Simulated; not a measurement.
# Bands of MoS₂ along high-symmetry lines, by element

A single layer of MoS₂ with a hexagonal cell, 3.1 Å from its lowest to its highest nuclei, with a = 3.171 Å in the plane. Calculated with the PBEsol functional (a plane-wave cutoff of 420 eV and 24 × 24 × 1 k-points). The size of the dots shows how much of each state lies on each element, as shares of the weight projected on atoms.

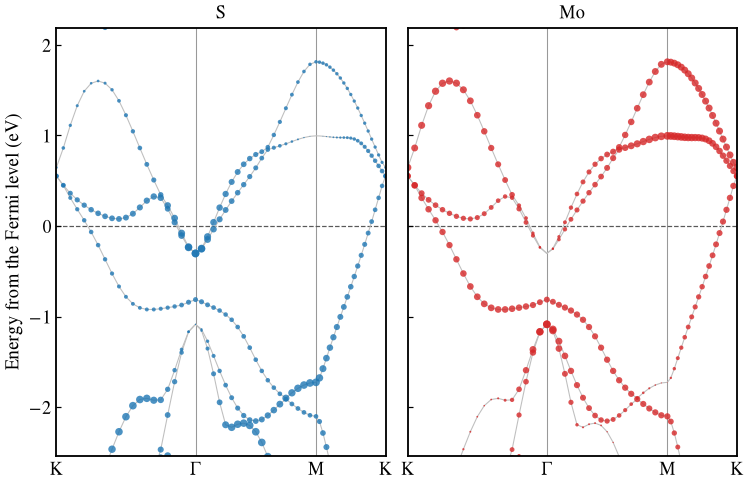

Within 0.3 eV of the Fermi level the states on these lines have 60 % of their weight on S and 40 % on Mo. The run leaves out spin–orbit coupling, which splits some of these bands by up to a few tenths of an eV.

The run (SCF, bands and DOS, PBEsol, MoS2, 3 atoms, k-mesh 24×24×1, cutoff 420 eV) took 4.9 s on 4 threads of Arm Neoverse V2, shared host.
